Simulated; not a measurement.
## Where N_O puts its levels in the gap of SnO2 (P4_2/mnm)

Wanted: the transition levels of a substitutional impurity in SnO2 (P4_2/mnm), from a cell of 72 host atoms with 1 O taken out and 1 N put in.

Program: an electronic-structure code. Level of theory: place-levels on r2SCAN runs: charge-transition levels and formation energies with image-charge correction and potential alignment at the atomic sites; PAW set soft_1. Results are calculated unless marked as measured.

**Measured values to reproduce.**

For SnO2, rutile (undoped SnO2, value from earlier experiment), “Tunable Transparent Conductors Based on SnO2: Theoretical and Experimental Studies of Codoping” (2024, pmc:11656248) quotes earlier work: band gap (band gap of undoped SnO2, quoted experimental value) about 3.6 eV [Literature value quoted in passing in the theory part as a benchmark; sample form …].

Most raw output is cut from this account.

## Step 1: The starting structure

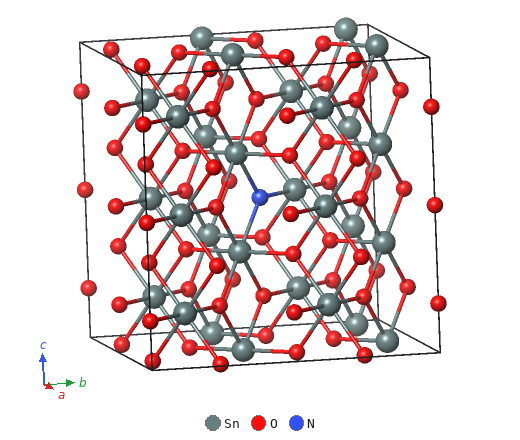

The cell as given, slightly off an axis (tin teal, oxygen red, nitrogen blue). Bonds to atoms that aren't drawn are left out. Some periodic images of atoms are drawn too.

The cell holds 72 atoms: 24 Sn, 47 O and 1 N. Cell: a = 9.516 Å, b = 9.516 Å, c = 9.602 Å, α = 90.0°, β = 90.0°, γ = 90.0°. It derives from SnO2 (space group P4_2/mnm). Nearest the centre at fractional (0.403, 0.597, 0.500): N28 at 0.00 Å, Sn25 at 2.06 Å, Sn62 at 2.07 Å, Sn68 at 2.07 Å, O45 at 2.61 Å, O65 at 2.92 Å, O71 at 2.92 Å, O30 at 2.92 Å.

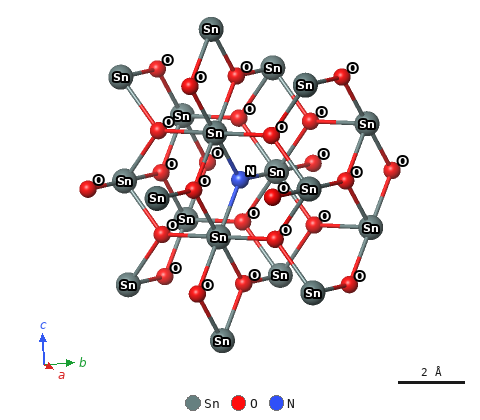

The atoms within 5 Å of the centre.

The host's dielectric constants go in as inputs: (4.60, 4.60, 4.91) for the electrons alone, (13.48, 13.48, 10.42) with the ions, from a response run on this crystal (DFPT, PBEsol) at that run's own cell.

The cell's shortest repeat is 9.5 Å.

## Step 2: Charge states

Levels follow from differences of total energies between charge states, each relaxed by itself.

Random displacements of about 0.05 Å break the site symmetry at the start, so that the relaxation can reach a distorted minimum if there is one. Forces are taken at one point at (¼, ¼, ¼). The cell holds 1 electron more than the neutral one, with a uniform background that keeps it neutral on the whole.

The sampling was tested on the host first: at the k-points planned (1x1x1 shifted 0.25 0.25 0.25) its energy lies 0.000 eV an atom from the dense-mesh value, under the bound of 0.02 eV set for this test; that bounds the host's error, not the defect's.

One of the inputs; charge, spin and start change from state to state.

qm1.relax/input.yaml

```yaml
crystal:
  lattice:
    - [9.51550307, 0.0, 0.0]
    - [0.0, 9.51550307, 0.0]
    - [0.0, 0.0, 9.60204439]
  atoms:
    - { symbol: Sn, position: [0.25, 0.25, 0.16666667] }
    - { symbol: Sn, position: [0.0, 0.0, 0.0] }
    - { symbol: O, position: [0.09702862, 0.40297138, 0.16666667] }
    - { symbol: O, position: [0.40297138, 0.09702862, 0.16666667] }
    - { symbol: O, position: [0.15297138, 0.15297138, 0.0] }
    - { symbol: O, position: [0.34702862, 0.34702862, 0.0] }
    - { symbol: Sn, position: [0.25, 0.25, 0.5] }
    - { symbol: Sn, position: [0.0, 0.0, 0.33333333] }
    - { symbol: O, position: [0.09702862, 0.40297138, 0.5] }
    - { symbol: O, position: [0.40297138, 0.09702862, 0.5] }
    - { symbol: O, position: [0.15297138, 0.15297138, 0.33333333] }
    - { symbol: O, position: [0.34702862, 0.34702862, 0.33333333] }
    - { symbol: Sn, position: [0.25, 0.25, 0.83333333] }
    - { symbol: Sn, position: [0.0, 0.0, 0.66666667] }
    - { symbol: O, position: [0.09702862, 0.40297138, 0.83333333] }
    - { symbol: O, position: [0.40297138, 0.09702862, 0.83333333] }
    - { symbol: O, position: [0.15297138, 0.15297138, 0.66666667] }
    - { symbol: O, position: [0.34702862, 0.34702862, 0.66666667] }
    - { symbol: Sn, position: [0.25, 0.75, 0.16666667] }
    - { symbol: Sn, position: [0.0, 0.5, 0.0] }
    - { symbol: O, position: [0.09702862, 0.90297138, 0.16666667] }
    - { symbol: O, position: [0.40297138, 0.59702862, 0.16666667] }
    - { symbol: O, position: [0.15297138, 0.65297138, 0.0] }
    - { symbol: O, position: [0.34702862, 0.84702862, 0.0] }
    - { symbol: Sn, position: [0.25, 0.75, 0.5] }
    - { symbol: Sn, position: [0.0, 0.5, 0.33333333] }
    - { symbol: O, position: [0.09702862, 0.90297138, 0.5] }
    - { symbol: "N", position: [0.40297138, 0.59702862, 0.5] }
    - { symbol: O, position: [0.15297138, 0.65297138, 0.33333333] }
    - { symbol: O, position: [0.34702862, 0.84702862, 0.33333333] }
    - { symbol: Sn, position: [0.25, 0.75, 0.83333333] }
    - { symbol: Sn, position: [0.0, 0.5, 0.66666667] }
    - { symbol: O, position: [0.09702862, 0.90297138, 0.83333333] }
    - { symbol: O, position: [0.40297138, 0.59702862, 0.83333333] }
    - { symbol: O, position: [0.15297138, 0.65297138, 0.66666667] }
    - { symbol: O, position: [0.34702862, 0.84702862, 0.66666667] }
    - { symbol: Sn, position: [0.75, 0.25, 0.16666667] }
    - { symbol: Sn, position: [0.5, 0.0, 0.0] }
    - { symbol: O, position: [0.59702862, 0.40297138, 0.16666667] }
    - { symbol: O, position: [0.90297138, 0.09702862, 0.16666667] }
    - { symbol: O, position: [0.65297138, 0.15297138, 0.0] }
    - { symbol: O, position: [0.84702862, 0.34702862, 0.0] }
    - { symbol: Sn, position: [0.75, 0.25, 0.5] }
    - { symbol: Sn, position: [0.5, 0.0, 0.33333333] }
    - { symbol: O, position: [0.59702862, 0.40297138, 0.5] }
    - { symbol: O, position: [0.90297138, 0.09702862, 0.5] }
    - { symbol: O, position: [0.65297138, 0.15297138, 0.33333333] }
[... 1 line left out ...]
    - { symbol: Sn, position: [0.75, 0.25, 0.83333333] }
    - { symbol: Sn, position: [0.5, 0.0, 0.66666667] }
[... 4 lines left out ...]
    - { symbol: Sn, position: [0.75, 0.75, 0.16666667] }
    - { symbol: Sn, position: [0.5, 0.5, 0.0] }
[... 4 lines left out ...]
    - { symbol: Sn, position: [0.75, 0.75, 0.5] }
    - { symbol: Sn, position: [0.5, 0.5, 0.33333333] }
[... 4 lines left out ...]
    - { symbol: Sn, position: [0.75, 0.75, 0.83333333] }
    - { symbol: Sn, position: [0.5, 0.5, 0.66666667] }
    - { symbol: O, position: [0.59702862, 0.90297138, 0.83333333] }
    - { symbol: O, position: [0.90297138, 0.59702862, 0.83333333] }
    - { symbol: O, position: [0.65297138, 0.65297138, 0.66666667] }
    - { symbol: O, position: [0.84702862, 0.84702862, 0.66666667] }
  host:
    repeats: [2, 2, 3]
    atoms:
      - { symbol: Sn, position: [0.5, 0.5, 0.5] }
      - { symbol: Sn, position: [0.0, 0.0, 0.0] }
      - { symbol: O, position: [0.19405723, 0.80594277, 0.5] }
      - { symbol: O, position: [0.80594277, 0.19405723, 0.5] }
      - { symbol: O, position: [0.30594277, 0.30594277, 0.0] }
      - { symbol: O, position: [0.69405723, 0.69405723, 0.0] }
total_charge: -1
basis:
  ecutwfc: 500
  xc_grid: 2
hamiltonian:
  xc: r2scan
  pseudopotentials: { kind: paw, paw: { folder: soft_1 } }
kpoints:
  mp_grid: { grid: [1, 1, 1], shift: [0.25, 0.25, 0.25] }
scf:
  occupations: { method: fixed }
  max_iter: 100
output:
  forces: true
  charged_corrections:
    epsilon: [4.6, 4.6, 4.91]
    static_epsilon: [13.48, 13.48, 10.42]
    defect_position: [0.402971, 0.597029, 0.5]
relax:
  f_tol: 0.02
  max_steps: 80
  random_displacement: { amplitude: 0.05, seed: 7933 }
checkpoint:
  write: "../qm1.relax.run"
  compress: false
  write_wavefunctions: true
  write_every: 100000
```

On the command line:

```console
> dft run input.yaml --threads 4 --pin off --max-ram 15073MiB --backend cpu --events-out ev --progress --plain --runs-dir out
```

Defect states can disperse in a cell of this size, so the energy is taken again at a 2×2×2 shifted mesh, on the relaxed structure.

The run of this state that the levels use, under r2SCAN:

qm1.point/input.yaml

```yaml
crystal:
  checkpoint: "../qm1.relax.run"
  host: checkpoint
total_charge: -1
basis:
  ecutwfc: 500
  xc_grid: 2
hamiltonian:
  xc: r2scan
  pseudopotentials: { kind: paw, paw: { folder: soft_1 } }
kpoints:
  mp_grid: { grid: [2, 2, 2], shift: [0.5, 0.5, 0.5] }
scf:
  occupations: { method: fermi_dirac, width: 0.01 }
  max_iter: 100
output:
  forces: true
  eigenvalues: true
  charged_corrections:
    epsilon: [4.6, 4.6, 4.91]
    static_epsilon: [13.48, 13.48, 10.42]
    defect_position: [0.402971, 0.597029, 0.5]
  eigenstates: { localisation: true }
  populations: true
  band_densities: [{ bands: [v1, v1] }, { bands: [c1, c1] }]
  write_density: true
  write_potential: true
  volumetric_format: npy
checkpoint:
  read: "../qm1.relax.run"
  write: "../qm1.point.run"
  compress: false
  write_wavefunctions: false
  write_every: 100000
```

Relaxations under r2SCAN at one point at (¼, ¼, ¼); times on 4 threads of Arm Neoverse V1, shared host:

```
charge  moment (μB)  occupations    outcome  steps  largest displacement against the far atoms (Å)     time
    −1            0        fixed  converged      4                                            0.07  2.5 min
     0            1        fixed  converged      5                                            0.06  5.8 min
```

Single points under r2SCAN at a 2×2×2 shifted mesh; times on 4 threads of Arm Neoverse V1, shared host:

```
charge  moment (μB)  occupations    outcome     time
    −1            0  fermi-dirac  converged  2.9 min
     0            1  fermi-dirac  converged  6.2 min
```

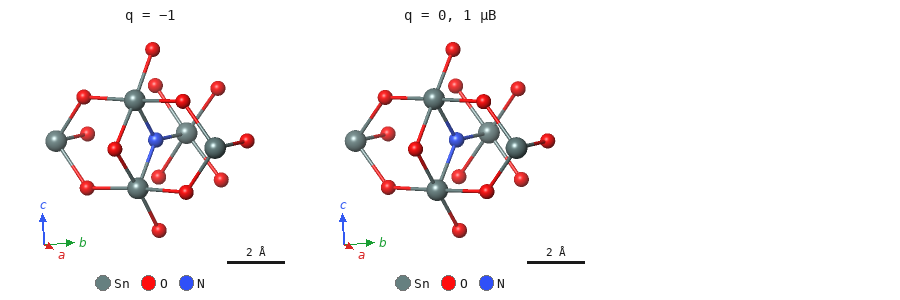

The structures near the centre after relaxation with r2SCAN, by charge.

Distances (Å) from N28 to the nearest atoms after relaxation with r2SCAN:

```
charge  moment (μB)       1.       2.       3.      4.      5.      6.
    −1            0  Sn 2.00  Sn 2.02  Sn 2.02  O 2.67  O 2.96  O 2.97
     0            1  Sn 2.09  Sn 2.11  Sn 2.11  O 2.66  O 2.93  O 2.93
```

## Step 3: Placing the levels, r2SCAN

A charged cell interacts with its images and the background, and its potential has another zero than the host's. place-levels removes the first by a point-charge model, screened by the static dielectric constant since the ions have relaxed around the charge, and the second by comparing potentials at atoms far from the defect.

The host is a run of the defect-free crystal in the same cutoffs, grids and k-points, so that basis and sampling errors cancel in part in the differences. The host is run in a cell of 6 atoms on a matching mesh. Its band edges are searched through the zone by a band path, so the gap is smaller than, or equal to, that on the mesh. Chemical potentials are energies per atom of O (O2 molecule) and N (N2 molecule), run with the same functional and cutoff.

levels.point.yaml

```yaml
host:
  run: host.point.run
states: [qm1.point.run, q0_M1.point.run]
geometry_from:
  qm1.point.run: qm1.relax.run
  q0_M1.point.run: q0_M1.relax.run
  host.point.run: host.relax.run
chemical_potentials:
  O:
    energy: -565.989614
    dataset: <sha256 of the dataset>
  "N":
    energy: -384.814403
    dataset: "<sha256 of the dataset>"
epsilon: [4.6, 4.6, 4.91]
static_epsilon: [13.48, 13.48, 10.42]
vertical:
  - { from: qm1.point.run, to: qm1.point_neutral.run }
```

On the command line:

```console
> dft place-levels levels.point.yaml -- --threads 4 --pin off --max-ram 15073MiB
```

The job ended after 0.23 s (4 threads of Arm Neoverse V1, shared host).

Levels between the charges placed, in eV above the valence top:

```
        gap (eV)  (0/−1)
r2SCAN      1.80    1.62
```

Corrections by state:

```
charge  moment (μB)  image terms and alignment (eV)  band filling (eV)                                  ε used  over the lowest of its charge, as the program ranks them, band filling apart (eV)
     0          1.0                           0.000                  -                                       -                                                                              0.000
    −1          0.0                           0.146                  -  principal values (10.42, 13.48, 13.48)                                                                              0.000
```

The charged structures listed were also run neutral, and place-levels reads from each pair, by the potential or the spins, how wide the charge is by which they differ; that can be the carrier of either run.

```
charge  rms radius (Å)  spread where it is widest against the cell (Å)  wide from (Å)  reading
    −1             0.5                                            0.38           1.65   narrow
```

The neutral runs of these pairs need not share the spin of the lowest neutral state, and very wide values only mean spread over the cell.

From the program's caveats on the states, each cut to its opening words:

- charge 0 (1 μB): flagged: stability check not made
- charge −1: its displacements don't fall off away from the defect: farther atoms stand 0.015 Å off the host's places

The host's formation energy from the elements is -1.867 eV per atom; it sets how far the chemical potentials can move.

Limit set by the element alone; other compounds of these elements are not counted. Chemical potentials from the elements' reference states: O 0.00 eV, Sn -5.60 eV, N 0.00 eV. Formation energy by charge state (O-rich; gap 1.80 eV):

```
charge  at valence top (eV)  at conduction bottom (eV)  correction included (eV)
     0                 4.60                       4.60                      0.00
    −1                 6.22                       4.42                      0.15
```

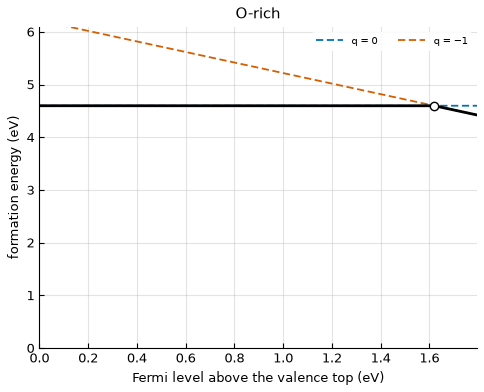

Formation energy against Fermi level; the thick line follows the lowest charge state and circles mark the transition levels.

Limit set by the element alone; other compounds of these elements are not counted. Chemical potentials from the elements' reference states: Sn 0.00 eV, O -2.80 eV, N 0.00 eV. Formation energy by charge state (Sn-rich; gap 1.80 eV):

```
charge  at valence top (eV)  at conduction bottom (eV)  correction included (eV)
     0                 1.80                       1.80                      0.00
    −1                 3.42                       1.62                      0.15
```

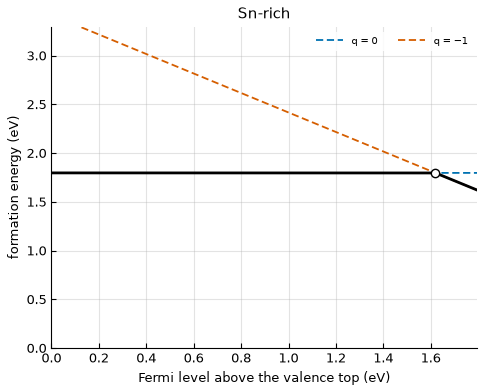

Formation energy against Fermi level; the thick line follows the lowest charge state and circles mark the transition levels.

The charge transition levels (eV, zero at the valence-band top of the host):

```
     conduction bottom  valence top
N_O               1.80         0.00
```

```
      level  energy (eV)
N_O  (0/−1)         1.62
```

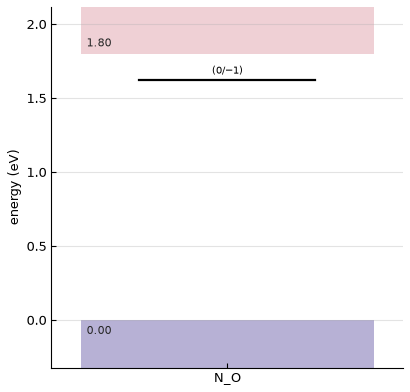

Charge transition levels. Shaded: valence and conduction bands.

## Step 4: Effect of the sampling

The relaxations' own energies give the levels at their sampling, for comparison.

levels.relax_mesh.yaml

```yaml
host:
  run: host.relax.run
states: [qm1.relax.run, q0_M1.relax.run]
chemical_potentials:
  O:
    energy: -565.989614
    dataset: <sha256 of the dataset>
  "N":
    energy: -384.814403
    dataset: "<sha256 of the dataset>"
```

On the command line:

```console
> dft place-levels levels.relax_mesh.yaml -- --threads 4 --pin off --max-ram 15073MiB
```

It took 0.09 s on 4 threads.

Levels between neighbouring charges, in eV above the valence top:

```
                        gap (eV)  (0/−1)
one point at (¼, ¼, ¼)      1.80    1.61
  a 2×2×2 shifted mesh      1.80    1.62
```

Going from one point at (¼, ¼, ¼) to a 2×2×2 shifted mesh moves the levels that carry no band-filling term by up to 0.01 eV and formation energies against the elements by up to 0.00 eV.

## Step 5: What came out

| Property | Result |
| --- | --- |
| gap of the host | 1.80 eV (r2SCAN) |
| level (0/minus 1) | 1.62 eV above the valence top |
| lowest of the charges placed, just above the valence top (0.02 eV) | 0 |
| lowest of the charges placed, just below the conduction bottom (0.02 eV) | −1 |
| lowest formation energy at mid-gap of the charges run, O-rich | 4.60 eV |
| lowest formation energy at mid-gap of the charges run, Sn-rich | 1.80 eV |

What this shows: Of the charges placed (−1 and 0), the lowest changes at 1.62 eV (0/−1) above the valence top, in a gap of 1.80 eV. Charges above 0 and below −1 were not placed, so these runs say nothing of levels that involve them. States placed: 0 at 1 μB; −1 at 0 μB. Other spin states or structures, where not listed, weren't placed. N is taken at its element; compounds, which aren't counted here, bound the chemical potentials and would shift these formation energies. Going from one point at (¼, ¼, ¼) to a 2×2×2 shifted mesh moves the levels that carry no band-filling term by up to 0.01 eV and formation energies against the elements by up to 0.00 eV. What this leaves open: r2SCAN makes the gap too small and tends to spread out bound carriers; where a gas molecule sets a chemical potential or the host's formation energy, its binding is uncorrected; spin–orbit coupling, which can matter with heavy atoms, is left out.

Comparison with the measured values:

```
                             quantity  measured           r2SCAN
band gap (least gap of the host) (eV)       3.6  1.80 (-1.80 eV)
```

Measured values from pmc:11656248 (2024).

**Verdict.** The band gap is off by -1.80 eV. Local and semilocal functionals usually give gaps below the measured ones. Spin-orbit coupling, left out here, can change the gap with such heavy elements. Zero-point and thermal motion shift the measured gap.

[Logs are printed without paths, hosts, clocks, repeated set-up lines and the standing remarks that a program may print on its own settings, such as how far it seeks lower states.]

[Hosts, paths, dates, database ids (printed as entryN), source tags and the programs' standing remarks are cut or masked in the printed files.]

[Where a table of states has a column of steps, it counts the stored structures, which are thinned; the runs took as many ionic steps or more.]

[A defect's name tells the site on which it was built; relaxed atoms can leave that site.]

[For some hosts the program warned that the k-mesh of the response run may be too coarse for force constants and the static dielectric constant; such warnings are not shown here.]
